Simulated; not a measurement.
# Run report: Ni, geometry relaxation (part 1 of 2)

System: Ni (Fm-3m, 1 atom in the cell).
Method: DFT, PBE, plane waves, PAW, spin-polarised.

The structure derives from a Materials Project entry.

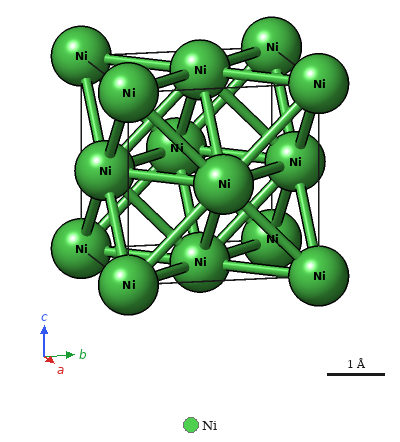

Fig. 1: The structure as given in the input (ball-and-stick view of the cell 4 times as large as that of the calculation, set on its symmetry axes, seen slightly off an axis). Near neighbours in the crystal (not all of them lie inside the picture): Ni has 12 Ni at 2.46 Å.

Input file:
```yaml
crystal:
  lattice:
    - [0.0, 1.73757293, 1.73757293]
    - [1.73757293, 0.0, 1.73757293]
    - [1.73757293, 1.73757293, 0.0]
  atoms:
    - { symbol: Ni, position: [0.0, 0.0, 0.0], spin: 0.81 }
basis:
  ecutwfc: 420
kpoints:
  mp_grid: { grid: [10, 10, 10] }
hamiltonian:
  xc: pbe
scf:
  occupations: { method: gaussian, width: 0.1 }
output:
  forces: true
  stress: true
  eigenvalues: true
  populations: true
magnetization:
  spin_polarized: true
relax:
  adjacent_minimum: "off"
  f_tol: 0.05
  max_steps: 80
  cell: { stress_tol: 0.5 }
```

Run on 4 threads of Intel Xeon @ 2.70GHz, 189 GiB of memory available, shared host.

Command:
```bash
dft run input.yaml --threads 4 --pin off --max-ram 8192MiB --backend cpu --events-out ev --progress --plain --runs-dir out
```

Log:
```
Engine: dft, x86_64-unknown-linux-gnu
Pseudopotentials: kind: paw
Pseudopotential: Ni, paw, valence charge 18, recommended cutoff 420 eV (normal), Ni.paw
Functional definition: PBE
  parameter kappa = 0.804
  parameter beta = 0.06672455060314922
  exchange = pbe_x(kappa = kappa, mu = beta*pi^2/3)
  correlation = pbe_c(beta = beta)
Crystal: 1 atoms, lattice volume = 10.492 Å³
Basis set: ecut = 420 eV, 181 PW (Γ), exchange–correlation on 36×36×36 points (8 copies of the dense FFT grid, shifted against one another)
Bands: 14, of which v1, the nominal top of the filled ones, is band 9 counted from 1 (8 counted from 0)
Symmetry: 48 space group operations
Space group: Fm-3m (ITA 225), of the structure as read, at distance tolerance 2.2e-5 Å
Magnetic group: BNS 225.116 (UNI 1618), of the structure as read, at distance tolerance 2.2e-5 Å
k-points: 47 of 1000
Non-local potential: Ni, projectors of the file, l = 0: 3, l = 1: 2, l = 2: 3, l = 3: 1
PAW form: soft (Blöchl's): semilocal exchange-correlation on the pseudo side does not see the compensation charge
PAW one-centre angular grid: Ni, 590 points (default); XC on 64 Gauss nodes
Initial density: superposition of atomic densities (chi_scale 0.1, normalization cell)
Starting moments: Σ|m| = 0.81 μB on 1 of 1 site
Initial wavefunctions: pseudopotential atomic-orbital guess
Functional: x = pbe(κ = 0.804, μ = 0.2195149727645171), c = pbe(β = 0.06672455060314922)
SCF iter   1: F=—  HF=-5838.975432 eV  |F-HF|=—  |Δ(HF+E_count)|=         —  Δρ=8.00e-2 (↑3.37e-2 ↓8.00e-2)  dr2=8.03e-1  dr2_m=5.31e-2  M=0.797 μB ∫|m|=0.851 μB  β_m=0.30  ethr=3.10e-3  ⟨swp⟩=5.2  Hψ=6934  notcnv=0
Mixer restart at iter 1: flushing history
preconditioner: auto → none  [metal: Δε(μ)=0.021 eV  Ē_g=16.298 eV  σ=0.100 eV  W_gap=0.12  n_scr=0 (ndim 8)  ℏωp=36.3 eV  f_vac=0.000  D(μ)=1.71/eV (n_scr^D=26)]
SCF iter   2: F=—  HF=-5838.813607 eV  |F-HF|=—  |Δ(HF+E_count)|=   1.62e-1  Δρ=5.02e-2 (↑5.02e-2 ↓3.12e-2)  dr2=3.07e-1  dr2_m=1.43e-2  M=0.748 μB ∫|m|=0.813 μB  β_m=0.25  ethr=3.10e-3  ⟨swp⟩=2.7  Hψ=2840  notcnv=0  defer=42
SCF iter   3: F=—  HF=-5839.004639 eV  |F-HF|=—  |Δ(HF+E_count)|=   1.91e-1  Δρ=2.21e-2 (↑2.21e-2 ↓1.20e-2)  dr2=2.67e-2  dr2_m=1.17e-2  M=0.749 μB ∫|m|=0.818 μB  β_m=0.62  ethr=1.70e-3  ⟨swp⟩=2.5  Hψ=2251  notcnv=0  defer=42
SCF iter   4: F=—  HF=-5839.650595 eV  |F-HF|=—  |Δ(HF+E_count)|=         —  Δρ=1.96e-2 (↑1.96e-2 ↓1.78e-2)  dr2=8.39e-2  dr2_m=2.61e-4  M=0.733 μB ∫|m|=0.808 μB  β_m=0.62  ethr=1.48e-4  ⟨swp⟩=2.3  Hψ=2638  notcnv=0  defer=45
Mixer restart at iter 4: flushing history
SCF iter   5: F=—  HF=-5839.759714 eV  |F-HF|=—  |Δ(HF+E_count)|=   1.09e-1  Δρ=2.75e-2 (↑2.39e-2 ↓2.75e-2)  dr2=1.40e-1  dr2_m=3.48e-4  M=0.743 μB ∫|m|=0.821 μB  β_m=0.35  ethr=1.48e-4  ⟨swp⟩=2.2  Hψ=3112  notcnv=0  defer=46
SCF iter   6: F=—  HF=-5839.700175 eV  |F-HF|=—  |Δ(HF+E_count)|=   5.95e-2  Δρ=1.70e-3 (↑1.09e-3 ↓1.70e-3)  dr2=1.63e-4  dr2_m=5.42e-5  M=0.733 μB ∫|m|=0.812 μB  β_m=0.68  ethr=1.48e-4  ⟨swp⟩=2.4  Hψ=2772  notcnv=0  defer=45
SCF iter   7: F=—  HF=-5839.717283 eV  |F-HF|=—  |Δ(HF+E_count)|=   1.71e-2  Δρ=1.49e-3 (↑1.49e-3 ↓6.51e-4)  dr2=5.03e-5  dr2_m=1.05e-4  M=0.723 μB ∫|m|=0.803 μB  β_m=0.84  ethr=9.04e-7  ⟨swp⟩=2.0  Hψ=2271  notcnv=0  defer=47
SCF iter   8: F=—  HF=-5839.717444 eV  |F-HF|=—  |Δ(HF+E_count)|=   1.61e-4  Δρ=1.13e-3 (↑9.25e-4 ↓1.13e-3)  dr2=2.66e-4  dr2_m=1.30e-6  M=0.723 μB ∫|m|=0.803 μB  β_m=0.85  ethr=2.79e-7  ⟨swp⟩=2.0  Hψ=2203  notcnv=0  defer=45
SCF iter   9: F=—  HF=-5839.717426 eV  |F-HF|=—  |Δ(HF+E_count)|=   1.72e-5  Δρ=1.88e-4 (↑1.88e-4 ↓6.74e-5)  dr2=3.95e-6  dr2_m=4.00e-7  M=0.724 μB ∫|m|=0.803 μB  β_m=0.85  ethr=2.79e-7  ⟨swp⟩=2.1  Hψ=1804  notcnv=0  defer=45
SCF iter  10: F=—  HF=-5839.717434 eV  |F-HF|=—  |Δ(HF+E_count)|=   8.00e-6  Δρ=8.89e-5 (↑8.89e-5 ↓8.17e-5)  dr2=1.81e-6  dr2_m=5.63e-9  M=0.724 μB ∫|m|=0.803 μB  β_m=0.93  ethr=2.19e-8  ⟨swp⟩=2.0  Hψ=1704  notcnv=0  defer=45
SCF iter  11: F=—  HF=-5839.717435 eV  |F-HF|=—  |Δ(HF+E_count)|=   1.08e-6  Δρ=1.44e-5 (↑1.37e-5 ↓1.44e-5)  dr2=4.93e-8  dr2_m=3.04e-10  M=0.724 μB ∫|m|=0.803 μB  β_m=0.96  ethr=1.00e-8  ⟨swp⟩=2.5  Hψ=1749  notcnv=0  defer=45
SCF iter  12: F=-5839.717435 eV  HF=-5839.717435 eV  |F-HF|=5.46e-12  |Δ(HF+E_count)|=   3.88e-8  Δρ=6.10e-7 (↑6.10e-7 ↓3.16e-7)  dr2=4.90e-11  dr2_m=6.49e-12  M=0.724 μB ∫|m|=0.803 μB  ethr=2.74e-10  ⟨swp⟩=4.6  Hψ=4898  notcnv=0
SCF 1 converged in 12 iterations: F = -5839.717435 eV  dr2 = 4.90e-11
  greatest PAW one-centre occupation: 1.001 electrons in one spin orbital (limit 2), on the Ni atom at site 0 (counted from 0), in its partial waves of l = 1
relax step   1: F+E_penalty+E_count = -5839.71743541 eV  Δ(F+E_penalty+E_count) = +0.000e0 eV  max|allowed force component| = 0.000e0 eV/Å  Δτ_max = 0.0000 Å  P = +8.742 GPa  Ω = 10.492 Å³  (12 SCF iters, dr2 threshold 1.00e-7 eV, accepted)
Crystal: 1 atoms, lattice volume = 10.691 Å³
Initial density: handed on by an earlier stage of this run
Starting moments: Σ|m| = 0.81 μB on 1 of 1 site; this step starts from the density that it was given
Initial wavefunctions: those handed on with the density
iter 1 solved again at ethr=1.73e-5 eV; its pass at ethr=3.10e-3 eV (dr2=3.12e-3 eV) is discarded
SCF iter   1: F=—  HF=-5839.725848 eV  |F-HF|=—  |Δ(HF+E_count)|=         —  Δρ=4.26e-3 (↑2.64e-3 ↓4.26e-3)  dr2=3.01e-3  dr2_m=6.76e-5  M=0.719 μB ∫|m|=0.801 μB  β_m=0.65  ethr=1.73e-5  ⟨swp⟩=1.6  Hψ=8217  notcnv=0
preconditioner: auto → none  [metal: Δε(μ)=0.013 eV  Ē_g=17.043 eV  σ=0.100 eV  W_gap=0.07  n_scr=0 (ndim 8)  ℏωp=35.9 eV  f_vac=0.000  D(μ)=1.65/eV (n_scr^D=26)]
SCF iter   2: F=—  HF=-5839.727444 eV  |F-HF|=—  |Δ(HF+E_count)|=   1.60e-3  Δρ=6.35e-3 (↑5.43e-3 ↓6.35e-3)  dr2=7.69e-3  dr2_m=2.60e-5  M=0.725 μB ∫|m|=0.807 μB  β_m=0.27  ethr=1.67e-5  ⟨swp⟩=2.1  Hψ=2500  notcnv=0  recentre
SCF iter   3: F=—  HF=-5839.724943 eV  |F-HF|=—  |Δ(HF+E_count)|=   2.50e-3  Δρ=4.30e-4 (↑2.04e-4 ↓4.30e-4)  dr2=1.97e-5  dr2_m=4.57e-6  M=0.721 μB ∫|m|=0.804 μB  β_m=0.46  ethr=1.67e-5  ⟨swp⟩=2.3  Hψ=2109  notcnv=0
SCF iter   4: F=—  HF=-5839.725233 eV  |F-HF|=—  |Δ(HF+E_count)|=   2.90e-4  Δρ=6.74e-4 (↑2.26e-4 ↓6.74e-4)  dr2=4.80e-5  dr2_m=6.13e-6  M=0.724 μB ∫|m|=0.805 μB  β_m=0.46  ethr=1.09e-7  ⟨swp⟩=2.1  Hψ=2344  notcnv=0
SCF iter   5: F=—  HF=-5839.725287 eV  |F-HF|=—  |Δ(HF+E_count)|=   5.41e-5  Δρ=4.78e-4 (↑1.15e-4 ↓4.78e-4)  dr2=1.89e-5  dr2_m=4.37e-6  M=0.724 μB ∫|m|=0.806 μB  β_m=0.12  ethr=1.09e-7  ⟨swp⟩=2.0  Hψ=1654  notcnv=0
SCF iter   6: F=—  HF=-5839.725406 eV  |F-HF|=—  |Δ(HF+E_count)|=   1.19e-4  Δρ=2.03e-4 (↑2.03e-4 ↓1.82e-4)  dr2=9.40e-6  dr2_m=1.14e-7  M=0.725 μB ∫|m|=0.806 μB  β_m=0.45  ethr=1.05e-7  ⟨swp⟩=2.5  Hψ=2115  notcnv=0
SCF iter   7: F=—  HF=-5839.725491 eV  |F-HF|=—  |Δ(HF+E_count)|=   8.47e-5  Δρ=1.58e-4 (↑5.86e-5 ↓1.58e-4)  dr2=2.97e-6  dr2_m=2.76e-7  M=0.726 μB ∫|m|=0.808 μB  β_m=0.37  ethr=5.22e-8  ⟨swp⟩=2.3  Hψ=2115  notcnv=0
SCF iter   8: F=—  HF=-5839.725491 eV  |F-HF|=—  |Δ(HF+E_count)|=   3.23e-7  Δρ=2.34e-5 (↑9.72e-6 ↓2.34e-5)  dr2=1.67e-8  dr2_m=2.49e-8  M=0.726 μB ∫|m|=0.808 μB  β_m=0.69  ethr=1.65e-8  ⟨swp⟩=1.0  Hψ=1321  notcnv=0
SCF iter   9: F=—  HF=-5839.725491 eV  |F-HF|=—  |Δ(HF+E_count)|=   5.09e-7  Δρ=2.12e-5 (↑1.55e-5 ↓2.12e-5)  dr2=8.45e-8  dr2_m=8.77e-10  M=0.726 μB ∫|m|=0.808 μB  β_m=0.69  ethr=9.29e-11  ⟨swp⟩=1.7  Hψ=1614  notcnv=0
SCF iter  10: F=-5839.725492 eV  HF=-5839.725492 eV  |F-HF|=3.41e-8  |Δ(HF+E_count)|=   3.73e-7  Δρ=1.75e-5 (↑8.61e-6 ↓1.75e-5)  dr2=4.28e-8  dr2_m=2.01e-9  M=0.726 μB ∫|m|=0.808 μB  ethr=9.29e-11  ⟨swp⟩=2.0  Hψ=4594  notcnv=0
SCF 2 converged in 10 iterations: F = -5839.725492 eV  dr2 = 4.28e-8
relax step   2: F+E_penalty+E_count = -5839.72549170 eV  Δ(F+E_penalty+E_count) = -8.056e-3 eV  max|allowed force component| = 0.000e0 eV/Å  Δτ_max = 0.0000 Å  P = +4.422 GPa  Ω = 10.691 Å³  energy of the carried Pulay correction = -8.048e-5 eV  (10 SCF iters, dr2 threshold 1.00e-7 eV, accepted)
Crystal: 1 atoms, lattice volume = 10.903 Å³
iter 1 solved again at ethr=1.92e-5 eV; its pass at ethr=3.10e-3 eV (dr2=3.46e-3 eV) is discarded
```

The PBE cell relaxation behind this needed 4.1 s of wall time on 4 threads of Intel Xeon at 2.7 GHz. The machine was shared with other jobs. The program was a development build.
